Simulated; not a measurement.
# MoS₂: electron bands, by element

MoS₂ in the trigonal space group R3m, a = 3.160 Å and c = 18.450 Å. Computed with PBEsol (a plane-wave cutoff of 420 eV and 10 × 10 × 10 k-points). The size of the dots shows how much of each state lies on each element, as shares of the weight projected on atoms.

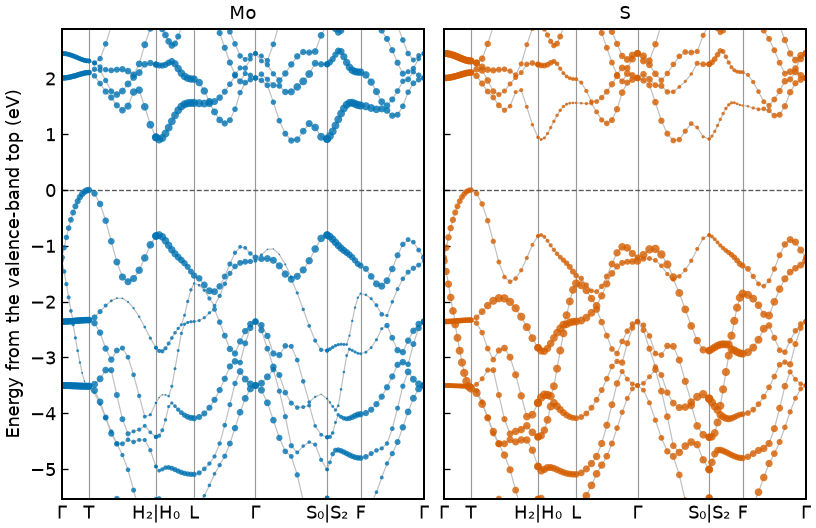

At the valence-band top, at T, 57 % of the weight lies on Mo and 43 % on S. At the conduction-band bottom, between S₀ and Γ (about 50 % of the way from S₀), 54 % of the weight lies on Mo and 46 % on S. Along this path the valence-band top lies at T and the conduction-band bottom between S₀ and Γ (about 50 % of the way from S₀). That makes an indirect gap of 0.89 eV. Vertical transitions start at 1.71 eV, between H₀ and L (about 8 % of the way from H₀). PBEsol as a rule gives too small a gap, so the measured one is probably larger. Spin–orbit coupling isn't included.

Run time: 36 s on 2 threads of Arm Neoverse V1, shared host (SCF, bands and DOS, PBEsol, MoS2, 3 atoms, k-mesh 10×10×10, cutoff 420 eV, dense mesh 18×18×18).
